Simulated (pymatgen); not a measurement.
# X-ray and neutron powder patterns of Ca₂FeMoO₆

Ca₂FeMoO₆ (space group P2₁/c, No. 14), with a = 5.415 Å, b = 5.522 Å, c = 9.416 Å and β = 125.1°. Both patterns were computed from this one structure by kinematic theory, for X-rays of 0.4592 Å and neutrons of 2.0775 Å (nuclear scattering alone). The axis Q = 4π sin θ/λ doesn’t depend on the wavelength, so lines of the same planes stand at the same place.

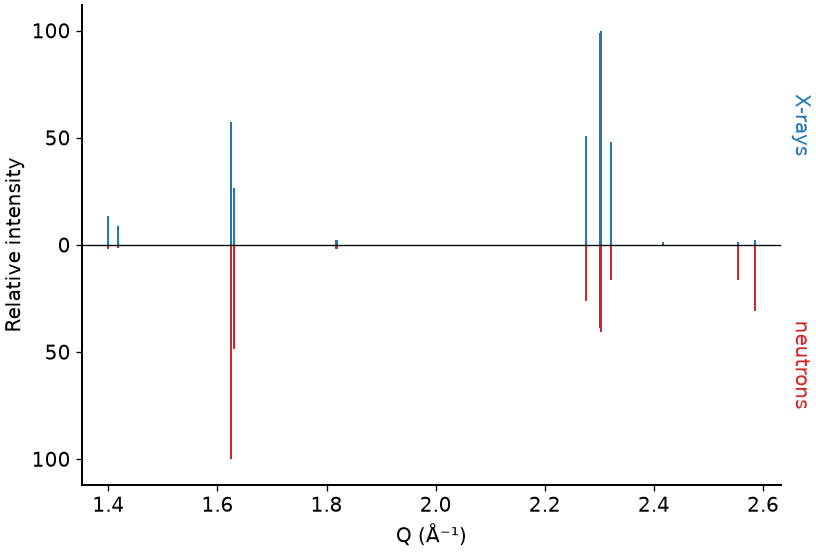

In the range that both cover, (113̄) (d = 2.729 Å) is the strongest line with X-rays and (111̄) (d = 3.866 Å) with neutrons. (111̄) goes from 57 % with X-rays to 100 % with neutrons. (111) goes from 99 % with X-rays to 39 % with neutrons. X-rays scatter from electrons, so Mo with 42 of them outweighs O with 8, and the atoms' scattering falls off towards high Q. Neutrons scatter from nuclei, without such a fall-off, and with scattering lengths that have nothing to do with the number of electrons: 6.7 fm for Mo, 9.4 fm for Fe, 4.7 fm for Ca and 5.8 fm for O. The X-ray pattern was computed with the atoms at rest, the neutron pattern with B factors of 0.3 to 0.4 Å². Both patterns are scaled to their strongest line in the range shown; lines under about 1 % are missing.

Wall times of the underlying runs (pymatgen, Ca2FeMoO6), all on 1 thread of AMD EPYC 7R43 (Zen 3), shared host:

| run | wall time |
| --- | --- |
| X-ray powder pattern | 2.2 s |
| neutron powder pattern | 2 s |
